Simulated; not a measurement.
# AlFH₄NP: a spread of methods and bases, part 2 of 2

Gaussian basis; the settings change from run to run. Earlier steps stand in the parts before.

## Step 9: r2SCAN/STO-3G

File in.yaml:

```yaml
crystal:
  periodic: [false, false, false]
  atoms:
    - {symbol: N, position_ang: [0.056101, 1.620539, -0.139076]}
    - {symbol: Al, position_ang: [0.488278, 0.016678, 0.435003]}
    - {symbol: F, position_ang: [1.310247, -0.078844, 1.864983]}
    - {symbol: P, position_ang: [0.082399, -1.931534, -0.744142]}
    - {symbol: H, position_ang: [0.281957, 2.477562, 0.339589]}
    - {symbol: H, position_ang: [-0.461609, 1.812082, -0.980591]}
    - {symbol: H, position_ang: [-1.158487, -1.433110, -1.229750]}
    - {symbol: H, position_ang: [-0.506685, -2.540272, 0.398184]}
basis:
  gaussian: {orbitals: STO-3G}
hamiltonian: {xc: {name: r2SCAN}}
```

Started as:

```console
dft run in.yaml --threads 2 --pin off --events-out ev --progress --plain --max-ram 4352MiB
```

Output:

```text
Functional definition: r2SCAN
  name "r2SCAN"
  cite "Furness, Kaplan, Ning, Perdew & Sun, J. Phys. Chem. Lett. 11, 8208 (2020) doi:10.1021/acs.jpclett.0c02405"
  cite "Furness, Kaplan, Ning, Perdew & Sun, J. Phys. Chem. Lett. 11, 9248 (2020) doi:10.1021/acs.jpclett.0c03077"
  parent r2scan
  parameter k0 = 0.174
  parameter k1 = 0.065
  parameter a1 = 4.9479
  exchange = r2scan_x(k0 = k0, k1 = k1, a1 = a1)
  correlation = r2scan_c
383 factors; integrals over basis functions are off by at most 6.4e-5 eV
mean field evaluation 1: about -19910.1087 eV, gradient 3.0e1 eV
mean field evaluation 2: about -19904.5363 eV, gradient 5.3e1 eV
mean field evaluation 4: about -19913.1557 eV, gradient 1.3e0 eV
mean field evaluation 8: about -19913.1148 eV, gradient 3.0e-2 eV
mean field -19913.11476695 eV, -731.7934700916 hartree, gradient 7.4e-5 eV, S^2 0.000000; 0 other end points of the search recorded, 0 dependent functions left out
reference -19913.11477261 eV, -731.7934702995 hartree; 24, 24 occupied and 8, 8 virtual orbitals, 383 factors
Total energy: -19913.11477261 eV, -731.7934702995 hartree
```

It took 0.75 s on 2 threads of Intel Xeon Platinum 8488C, shared host.

## Step 10: B97M-V/ANO-RCC-VTZP

Set apart from the defaults: atoms shaken by 0.03 Å, a point charge of -1.00 e beside it.

File in.yaml:

```yaml
crystal:
  periodic: [false, false, false]
  atoms:
    - {symbol: N, position_ang: [0.026132, 1.601630, -0.131948]}
    - {symbol: Al, position_ang: [0.463291, -0.014461, 0.421988]}
    - {symbol: F, position_ang: [1.300824, -0.065531, 1.853879]}
    - {symbol: P, position_ang: [0.086786, -1.918337, -0.705210]}
    - {symbol: H, position_ang: [0.319245, 2.479906, 0.319990]}
    - {symbol: H, position_ang: [-0.451728, 1.796875, -0.943969]}
    - {symbol: H, position_ang: [-1.145625, -1.479468, -1.273095]}
    - {symbol: H, position_ang: [-0.524699, -2.520123, 0.419574]}
basis:
  gaussian: {orbitals: ANO-RCC-VTZP, point_charges: [{charge: -1.00, position_ang: [4.515, 0.655, 0.662]}]}
hamiltonian: {xc: {name: B97M-V}}
output: {forces: true}
```

Launched as before.

Output:

```text
Functional definition: B97M-V
  name "B97M-V"
  cite "Mardirossian & Head-Gordon, J. Chem. Phys. 142, 074111 (2015) doi:10.1063/1.4907719"
  cite "Becke, J. Chem. Phys. 107, 8554 (1997) doi:10.1063/1.475007"
  cite "Vydrov & Van Voorhis, J. Chem. Phys. 133, 244103 (2010) doi:10.1063/1.3521275"
  # Of w^i u^j: cxij and so on, Table III.
  parameter cx00 = 1.000
  parameter cx01 = 1.308
  parameter cx02 = 1.901
  parameter cx10 = 0.416
  parameter cx11 = 3.070
  parameter css00 = 1.000
  parameter css02 = -1.855
  parameter css10 = -5.668
  parameter css32 = -20.497
  parameter css42 = -20.364
  parameter cos00 = 1.000
  parameter cos01 = 1.573
  parameter cos03 = -6.298
  parameter cos10 = 2.535
  parameter cos32 = -6.427
  parameter b = 6.0
  parameter c = 0.01
  gx(w, u) = cx00 + cx01*u + cx02*u^2 + (cx10 + cx11*u)*w
  gss(w, u) = css00 + css02*u^2 + css10*w + (css32*w^3 + css42*w^4)*u^2
  gos(w, u) = cos00 + cos01*u + cos03*u^3 + cos10*w + cos32*w^3*u^2
  exchange = spin_sum(e_x_unif_s*gx(b97_w, b97_u_x))
  correlation = spin_sum(e_c_pw_mod_same_spin*gss(b97_w, b97_u_same))
      + integral(e_c_pw_mod_opposite_spin*gos(b97_w_opposite, b97_u_opposite)) + vv10(b, c)
1382 factors; their error is unknown
mean field evaluation 1: about -20185.1613 eV, gradient 7.7e1 eV
mean field evaluation 2: about -20150.7674 eV, gradient 1.3e2 eV
mean field evaluation 4: about -20196.0364 eV, gradient 8.2e0 eV
mean field evaluation 8: about -20196.2242 eV, gradient 5.8e-2 eV
mean field evaluation 16: about -20196.1821 eV, gradient 3.9e-5 eV
mean field -20196.18212738 eV, -742.1960037172 hartree, gradient 4.2e-5 eV, S^2 0.000000; 0 other end points of the search recorded, 0 dependent functions left out
the calculation of the forces begins
reference -20196.18223544 eV, -742.1960076886 hartree; 24, 24 occupied and 160, 160 virtual orbitals, 1382 factors
Total energy: -20196.18223544 eV, -742.1960076886 hartree
Relativity: scalar
Atom 0 at     0.026132     1.601630    -0.131948 Å, force     0.986185     0.387038     2.131759 eV/Å
Atom 1 at     0.463291    -0.014461     0.421988 Å, force     1.316491     1.155762     0.863229 eV/Å
Atom 2 at     1.300824    -0.065531     1.853879 Å, force    -0.713536    -0.227529    -0.205737 eV/Å
Atom 3 at     0.086786    -1.918337    -0.705210 Å, force    -0.064200    -0.626990    -0.589438 eV/Å
Atom 4 at     0.319245     2.479906     0.319990 Å, force    -0.194212    -1.113459    -0.488696 eV/Å
Atom 5 at    -0.451728     1.796875    -0.943969 Å, force    -1.065116     0.493255    -1.782432 eV/Å
Atom 6 at    -1.145625    -1.479468    -1.273095 Å, force    -0.016563     0.003798     0.091803 eV/Å
Atom 7 at    -0.524699    -2.520123     0.419574 Å, force    -0.141356    -0.070847     0.120380 eV/Å
Dipole moment:     0.031091     0.301001    -0.225999 e Å
```

Run time: 12 s. Hardware: 2 threads of Intel Xeon Platinum 8488C, shared host; peak memory 0.38 GiB.

Largest force 2.380 eV/Å, dipole 1.81 D.

## Step 11: All runs side by side

```csv
level,charge,multiplicity,geometry,functions,energy (eV),time
B2GP-PLYP/def2-SVP,0,1,shaken,84,-20137.326,9.5 s
wPBEh/ANO-RCC-VTZP,1,2,relaxed,184,-20182.437,20 s
HSE06/aug-pcseg-2,0,1,relaxed,284,-20152.595,27 s
SPW92/def2-mTZVPP,-1,2,relaxed,117,-20069.207,2.6 s
B3LYP5/ANO-RCC-VTZP,0,1,shaken,184,-20197.888,2.8 min
PBE0/STO-3G,-1,2,"relaxed, point charge",32,-19900.937,2.2 s
PBE0-DH/6-31G*,0,1,scaled,76,-20139.633,6 s
r2SCAN/STO-3G,0,1,relaxed,32,-19913.115,0.75 s
B97M-V/ANO-RCC-VTZP,0,1,"shaken, point charge",184,-20196.182,12 s
```

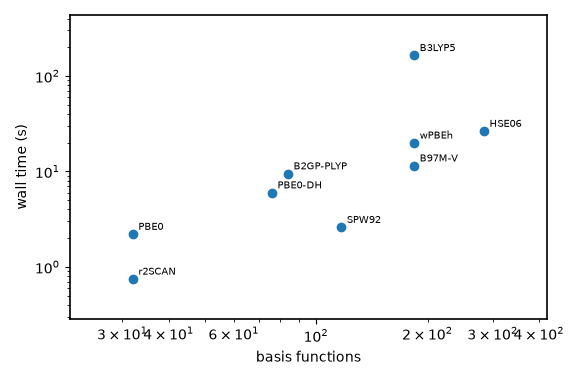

Wall time against the number of basis functions (shared host).

## Step 12: Results

What follows sums up all 2 parts.

| quantity | value |
| --- | --- |
| runs | 9 |
| quickest | r2SCAN/STO-3G, 0.75 s |
| slowest | B3LYP5/ANO-RCC-VTZP, 2.8 min |
| spread of total energies, same state and geometry | 239.5 eV |

**Reading.** B3LYP5/ANO-RCC-VTZP took 220 times as long as r2SCAN/STO-3G. The jobs differ in tasks and options as well as level. Total energies at one charge and spin differ by 239 eV between levels, so only differences within one level mean anything.
